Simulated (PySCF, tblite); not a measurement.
# C₄H₉NO₂: geometry, infrared bands and NMR shifts

Wanted: the infrared bands and NMR shifts of C₄H₉NO₂ (`CC(C)(C)[N+](=O)[O-]`), by calculation.

Computed with tblite 0.8.0 and PySCF 2.14.0, with density-fitted response routines of our own, on a single molecule in the gas phase. Atoms are numbered from 0 throughout.

**The experiment to reproduce.**

From Pretsch, Buehlmann, Badertscher, Structure Determination of Organic Compounds, 4th ed. (2009), for a solution: 13C shift of C1 against TMS 85.2 ppm; 13C shift of C0, C2, C3 against TMS 26.9 ppm; 1H shift of H7, H8, H9, H10, H11 and 4 more against TMS 1.59 ppm.

The runs below are set against these values where they give the same quantity.

## Step 1: The molecule as given

16 atoms, charge 0, multiplicity 1; geometry from: force field or distance geometry start.

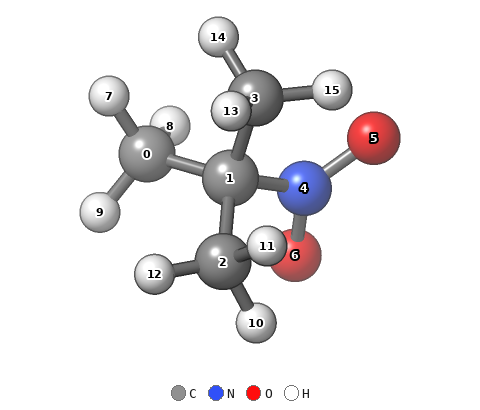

As it starts; carbon grey, nitrogen blue, oxygen red, hydrogen white, atoms numbered.

## Step 2: Relaxing the molecule with GFN2-xTB

Job settings and geometry (Å):

```
{"job": {"kind": "relax", "xc": "GFN2-xTB", "basis": "xTB"}, "charge": 0, "multiplicity": 1}
C     -0.821300    -0.691100    -1.009500
C     -0.038400     0.066400    -0.019000
C      1.124200     0.859000    -0.571200
C      0.526100    -0.914100     0.984400
N     -0.978200     0.930100     0.701100
O     -1.132900     0.813000     1.939100
O     -1.698500     1.885100    -0.028600
H     -0.587700    -1.768700    -1.020700
H     -1.899400    -0.662600    -0.667100
H     -0.780100    -0.278600    -2.042200
H      0.869700     1.953800    -0.652300
H      1.910900     0.811300     0.218900
H      1.535700     0.443900    -1.475900
H      1.589400    -1.139300     0.737100
H     -0.048000    -1.858300     0.891800
H      0.420900    -0.441000     2.002700
```

The run is started by

```
> OMP_NUM_THREADS=1 python probes_run.py task.json out
```

The driver reads the jobs from task.json and runs them one after another.

Log:

```text
step      E/eV     max force
  0    -654.85878    7.159
  1    -655.98163    1.699
  2    -656.04057    2.421
  3    -656.10813    0.747
  4    -656.15865    0.739
  5    -656.19432    0.801
  6    -656.23381    0.570
  7    -656.25474    0.385
  8    -656.27004    0.314
  9    -656.28450    0.423
 10    -656.30031    0.358
 11    -656.31490    0.394
 12    -656.32824    0.268
 13    -656.34004    0.306
 14    -656.34937    0.226
 15    -656.35631    0.231
 16    -656.36221    0.191
 17    -656.36811    0.253
 18    -656.37397    0.232
 19    -656.37947    0.198
 20    -656.38566    0.201
 21    -656.39527    0.366
 22    -656.41165    0.603
 23    -656.43352    0.699
 24    -656.45214    0.506
 25    -656.46212    0.242
 26    -656.46680    0.268
 27    -656.47323    0.274
 28    -656.47969    0.212
 29    -656.48562    0.153
 30    -656.49043    0.234
 31    -656.49647    0.289
 32    -656.50338    0.292
 33    -656.51168    0.249
 34    -656.51994    0.323
 35    -656.47815    0.743
 36    -656.52837    0.202
 37    -656.53131    0.141
 38    -656.53530    0.127
 39    -656.53646    0.109
 40    -656.53943    0.074
 41    -656.53986    0.048
 42    -656.54015    0.043
 43    -656.54039    0.046
 44    -656.54075    0.056
 45    -656.54106    0.037
 46    -656.54131    0.034
 47    -656.54152    0.031
 48    -656.54174    0.048
 49    -656.54195    0.041
 50    -656.54211    0.024
 51    -656.54222    0.023
 52    -656.54231    0.031
 53    -656.54242    0.036
 54    -656.54252    0.026
 55    -656.54263    0.024
 56    -656.54272    0.020
 57    -656.54281    0.032
 58    -656.54293    0.035
 59    -656.54309    0.038
 60    -656.54333    0.047
 61    -656.54361    0.038
 62    -656.54383    0.033
 63    -656.54397    0.023
 64    -656.54404    0.021
 65    -656.54409    0.016
 66    -656.54411    0.007
```

Relaxation path: (not every step is listed)

```tsv
step	energy from step 0 (eV)	largest force (eV/Å)
0	0.0000	7.1589
1	-1.1228	1.6988
2	-1.1818	2.4215
3	-1.2493	0.7471
4	-1.2999	0.7385
5	-1.3355	0.8010
6	-1.3750	0.5697
7	-1.3960	0.3854
8	-1.4113	0.3141
13	-1.4813	0.3062
18	-1.5152	0.2322
23	-1.5747	0.6988
28	-1.6209	0.2117
33	-1.6529	0.2490
38	-1.6765	0.1270
43	-1.6816	0.0457
48	-1.6830	0.0479
53	-1.6836	0.0362
58	-1.6841	0.0351
61	-1.6848	0.0385
62	-1.6850	0.0333
63	-1.6852	0.0229
64	-1.6853	0.0209
65	-1.6853	0.0164
66	-1.6853	0.0073
```

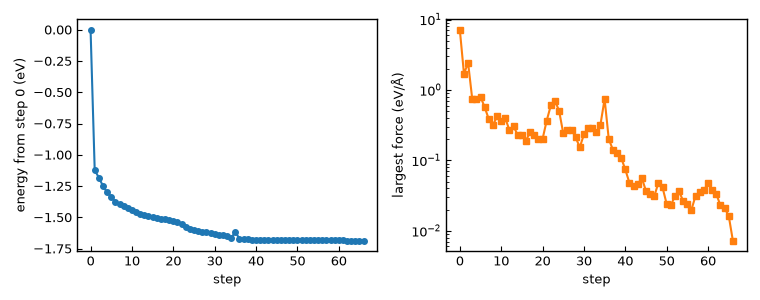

Energy and largest force along the relaxation.

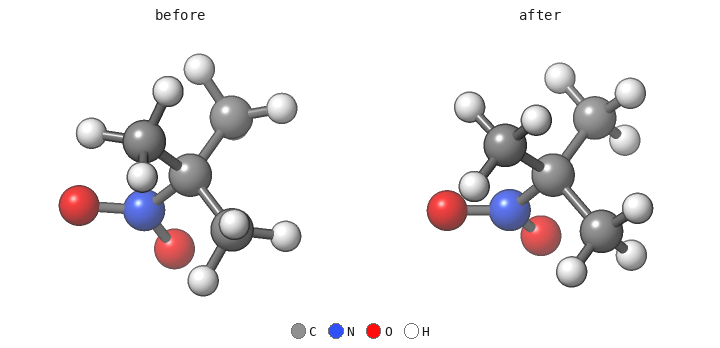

Before and after, at one scale.

Distances of close pairs at the start and the end, largest changes first:

```tsv
bond	before (Å)	after (Å)	change (Å)
N4–O6	1.401	1.208	-0.193
C0–C1	1.472	1.527	+0.055
N4–O5	1.253	1.205	-0.048
C0–H8	1.132	1.088	-0.043
C3–H15	1.128	1.087	-0.040
C2–H10	1.127	1.088	-0.039
C1–N4	1.466	1.500	+0.035
C3–H13	1.115	1.087	-0.028
```

The next job starts from the end point, and lists it.

## Step 3: Infrared spectrum with GFN2-xTB

Job settings and geometry (Å):

```
{"job": {"kind": "ir", "xc": "GFN2-xTB", "basis": "xTB"}, "charge": 0, "multiplicity": 1}
C     -0.826061    -0.638599    -1.080800
C     -0.029717     0.024301     0.041233
C      1.116513     0.861557    -0.522445
C      0.457553    -0.988515     1.063720
N     -0.968027     0.986569     0.708101
O     -1.206836     0.836902     1.880140
O     -1.429644     1.860571     0.013560
H     -0.176663    -1.288373    -1.660949
H     -1.639601    -1.235923    -0.674207
H     -1.243858     0.117947    -1.741200
H      0.727516     1.633969    -1.181786
H      1.677180     1.336586     0.279944
H      1.793221     0.227361    -1.088336
H      1.134108    -1.692131     0.586259
H     -0.376865    -1.540582     1.489485
H      0.983582    -0.492696     1.875871
```

Log:

```text
mode    cm-1     km/mol
  1      40.4      0.00
  2     162.9      0.30
  3     213.8      0.38
  4     223.3      0.19
  5     261.7      5.43
  6     273.5      2.67
  7     349.1      0.09
  8     354.8      3.80
  9     373.4      1.48
 10     545.8      0.09
 11     606.8      5.23
 12     722.4     22.46
 13     811.8     49.97
 14     870.7     34.30
 15     965.1      2.74
 16     966.3      2.18
 17     973.7      0.08
 18    1034.4      1.61
 19    1040.8      0.13
 20    1198.0     14.64
 21    1244.3      9.37
 22    1282.4     21.50
 23    1364.7    185.07
 24    1400.2     10.73
 25    1406.2     24.69
 26    1427.7     22.87
 27    1470.9      0.01
 28    1479.6      0.84
 29    1479.8      1.39
 30    1485.7      6.00
 31    1490.9      7.53
 32    1498.9     24.47
 33    1699.5    434.19
 34    3038.0     15.32
 35    3040.3      8.22
 36    3046.9     10.07
 37    3048.3     13.08
 38    3049.7      7.82
 39    3052.2      5.43
 40    3053.7     13.08
 41    3057.0     26.91
 42    3059.0     38.91
```

The strongest bands and the atoms that carry them (share of the mass-weighted mode):

```tsv
cm⁻¹	km/mol	atoms
812	50.0	N4 25 %, O5 23 %, O6 22 %
871	34.3	C1 18 %, C0 12 %, C2 12 %, C3 10 %
1365	185.1	N4 41 %, O6 27 %, O5 25 %
1406	24.7	H13 15 %, H15 14 %, H14 14 %, C3 11 %
1499	24.5	H14 14 %, H15 14 %, H9 14 %, H10 14 %
1700	434.2	N4 66 %, O5 18 %, O6 16 %
3057	26.9	H15 29 %, H14 26 %, H12 17 %, H7 13 %
3059	38.9	H13 39 %, H12 24 %, H7 19 %
```

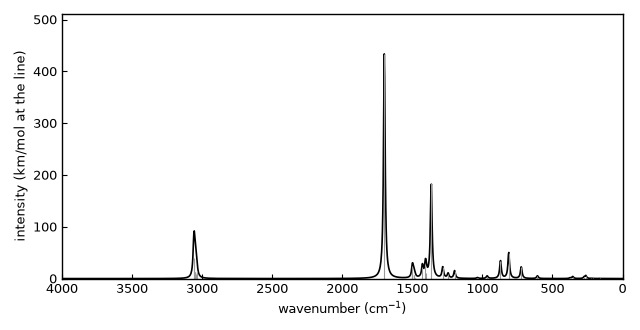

The infrared spectrum from these modes, unscaled. Lines are broadened to a width of 14 cm⁻¹ (Lorentzian).

## Step 4: Shielding tensors: PBE0/pcSseg-1

The job, as its differences from that of step 3:

```diff
@@ -1,2 +1,2 @@
-{"job": {"kind": "ir", "xc": "GFN2-xTB", "basis": "xTB"}, "charge": 0, "multiplicity": 1}
+{"job": {"kind": "nmr", "xc": "PBE0", "basis": "pcSseg-1"}, "charge": 0, "multiplicity": 1}
 C     -0.826061    -0.638599    -1.080800
```

Level: GIAO PBE0/pcSseg-1 NMR shielding, non-relativistic, gas phase.

Log:

```text
coarse grid: 13160 points
cycle   1  E = -362.2089860582  dE =  1.221e+00  |g| = 1.160e+00  |ddm| = 3.478e+00
cycle   2  E = -361.7397310356  dE =  4.693e-01  |g| = 2.090e+00  |ddm| = 1.820e+00
cycle   3  E = -362.4498105819  dE = -7.101e-01  |g| = 1.296e-01  |ddm| = 1.219e+00
cycle   4  E = -362.4524660815  dE = -2.655e-03  |g| = 8.073e-02  |ddm| = 1.626e-01
cycle   5  E = -362.4537864137  dE = -1.320e-03  |g| = 2.990e-02  |ddm| = 7.729e-02
cycle   6  E = -362.4539350956  dE = -1.487e-04  |g| = 1.031e-02  |ddm| = 2.509e-02
cycle   7  E = -362.4539545578  dE = -1.946e-05  |g| = 2.165e-03  |ddm| = 8.141e-03
cycle   8  E = -362.4539554980  dE = -9.402e-07  |g| = 3.441e-04  |ddm| = 2.079e-03
final grid: 126592 points
cycle   9  E = -362.5167814678  dE = -2.901e-05  |g| = 1.354e-02  |ddm| = 3.218e-02
cycle  10  E = -362.5167240634  dE =  5.740e-05  |g| = 2.250e-02  |ddm| = 2.451e-02
cycle  11  E = -362.5168163061  dE = -9.224e-05  |g| = 2.155e-03  |ddm| = 1.527e-02
cycle  12  E = -362.5168172517  dE = -9.456e-07  |g| = 2.218e-04  |ddm| = 1.407e-03
cycle  13  E = -362.5168172610  dE = -9.250e-09  |g| = 9.639e-05  |ddm| = 3.039e-04
cycle  14  E = -362.5168172629  dE = -1.899e-09  |g| = 3.045e-05  |ddm| = 9.211e-05
cycle  15  E = -362.5168172629  dE = -7.992e-11  |g| = 2.340e-05  |ddm| = 3.218e-05
converged SCF energy = -362.5168172629

GIAO shielding tensors (ppm)
atom      isotropic    diamagn.    paramagn.     s11        s22        s33       span
  0 C      155.279     246.997     -91.718    134.768    144.330    186.740     51.972
  1 C      107.861     247.479    -139.618     81.076     84.936    157.572     76.496
  2 C      155.470     246.995     -91.525    135.175    144.625    186.611     51.436
  3 C      159.205     247.285     -88.080    147.879    149.225    180.511     32.633
  4 N     -162.896     315.177    -478.074   -275.456   -267.778     54.545    330.002
  5 O     -333.672     397.833    -731.505   -755.705   -438.500    193.189    948.895
  6 O     -296.270     399.187    -695.457   -651.883   -448.636    211.707    863.590
  7 H       30.556      30.496       0.060     27.504     28.295     35.869      8.365
  8 H       30.286      30.184       0.102     26.157     28.487     36.214     10.057
  9 H       29.470      30.054      -0.583     25.453     28.206     34.752      9.300
 10 H       29.450      30.058      -0.607     25.437     28.169     34.745      9.308
 11 H       30.298      30.187       0.111     26.176     28.474     36.243     10.067
 12 H       30.568      30.498       0.069     27.486     28.331     35.887      8.401
 13 H       30.681      30.525       0.156     26.981     29.006     36.057      9.076
 14 H       29.848      30.317      -0.469     26.558     27.348     35.637      9.079
 15 H       29.887      30.324      -0.437     26.538     27.444     35.678      9.140
```

Run time: 26 s. Hardware: 1 thread, shared host.

The references, computed at this level on geometries of the same kind, shield at (ppm): 1H TMS 31.72, 13C TMS 186.9, 15N NH3 267.7, 17O H2O 336.1. Their shielding less the atom's gives the shift. The references are single molecules in the gas phase, so shifts against H2O, NH3, PH3, H3PO4 or CFCl3 are not on the usual liquid scales and can be off by tens of ppm. Atoms listed in one row are averaged.

```tsv
atoms	environment	σ (ppm)	δ (ppm)	δ scaled to CDCl3	measured
C1	fully substituted sp3 carbon bonded to N	107.9	79.1	75.3	85.2
C0, C2, C3	methyl carbon	156.7	30.3	27.6	26.9
H7, H8, H9, H10, H11 and 4 more	hydrogen on a methyl carbon	30.12	1.60	1.61	1.59
N4	nitro nitrogen	-162.9	430.6	–	–
O5, O6	oxygen bonded to N	-315.0	651.1	–	–
```

The scaled column applies a straight-line fit of computed shieldings to shifts measured in CDCl3 (root-mean-square error 0.16 ppm for H, 1.9 ppm for C).

Measured data from: solution, not stated per compound (mostly CDCl3 or CCl4); Pretsch, Buehlmann, Badertscher, Structure Determination of Organic Compounds, 4th ed. (2009), against TMS.

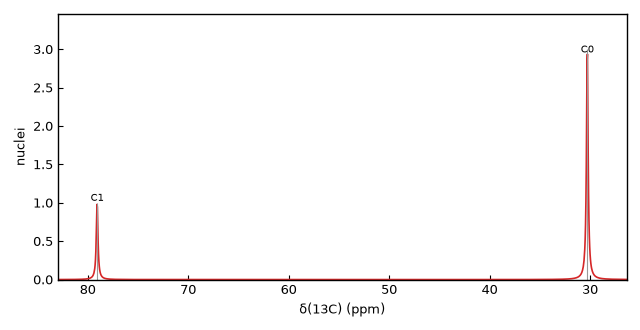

13C lines at the computed shifts, without couplings. Lines are broadened to a width of 0.20 ppm (Lorentzian).

The run also stored atomic charges by several schemes (e):

```tsv
atoms	Mulliken	IAO	Hirshfeld	ESP fit
C0, C2, C3	-0.14	-0.42	-0.12	-0.55
C1	-0.45	0.10	0.07	0.49
N4	0.35	0.57	0.25	0.70
O5, O6	-0.31	-0.39	-0.18	-0.44
```

Mulliken charges:

C0 -0.14; C1 -0.45; C2 -0.14; C3 -0.13; N4 0.35; O5 -0.31; O6 -0.32; H7 0.12; H8 0.12; H9 0.14; H10 0.14; H11 0.12; H12 0.12; H13 0.12; H14 0.13; H15 0.13

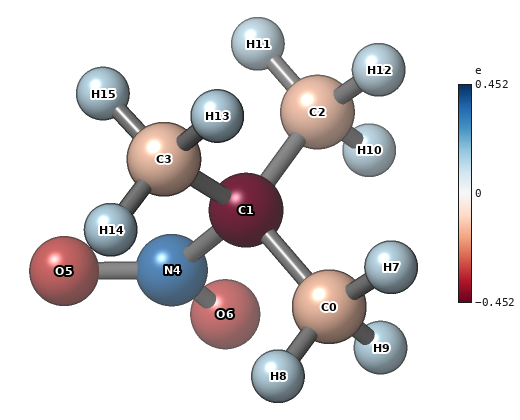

Mulliken charges, as colours on the atoms.

Mayer bond orders: C0–C1 1.00, C1–C2 1.00, C1–C3 1.03, C1–N4 0.73, N4–O5 1.61, N4–O6 1.58.

## Step 5: Outcome

```
                                                               quantity                                                  value
                              strongest single infrared mode (GFN2-xTB)                                  1700 cm⁻¹, 434 km/mol
                                           zero-point energy (GFN2-xTB)                                          83.2 kcal/mol
13C shifts against TMS (PBE0/pcSseg-1, means over atoms taken as alike)                                         79.1, 30.3 ppm
 1H shifts against TMS (PBE0/pcSseg-1, means over atoms taken as alike)                                               1.60 ppm
                                 15N shifts against NH3 (PBE0/pcSseg-1)                                              430.6 ppm
17O shifts against H2O (PBE0/pcSseg-1, means over atoms taken as alike)                                              651.1 ppm
                               measured, and computed on the same scale  C1 δ 85.2, 79.1; C0 δ 26.9, 30.3; H7 δ 1.59, 1.60 ppm
```

In words: Over 66 steps the energy fell by 1.685 eV; of the close pairs, N4–O6 changed most, 1.401 to 1.208 Å. All 42 modes are real, so the xTB geometry is a minimum. The strongest single mode, at 1700 cm⁻¹, moves mainly N4. Unscaled tight-binding wavenumbers are off by several per cent, some by more. Its intensities can rank the bands wrongly. C1 (fully substituted sp3 carbon bonded to N) lies farthest downfield among carbon, at 79.1 ppm; deshielded by the electronegative neighbour. At PBE0/pcSseg-1: The largest span, 906 ppm, is at O5, O6, where the paramagnetic term is -713 ppm. 2 measured 13C shifts can be compared: mean absolute error 4.8 ppm, mean signed error -1.4 ppm. The one measured 1H shift is missed by +0.01 ppm (computed less measured, unscaled). Vibration, temperature and solvent are missing from the calculation, and it holds one conformer, so part of the miss against the measured shifts is not the functional's.
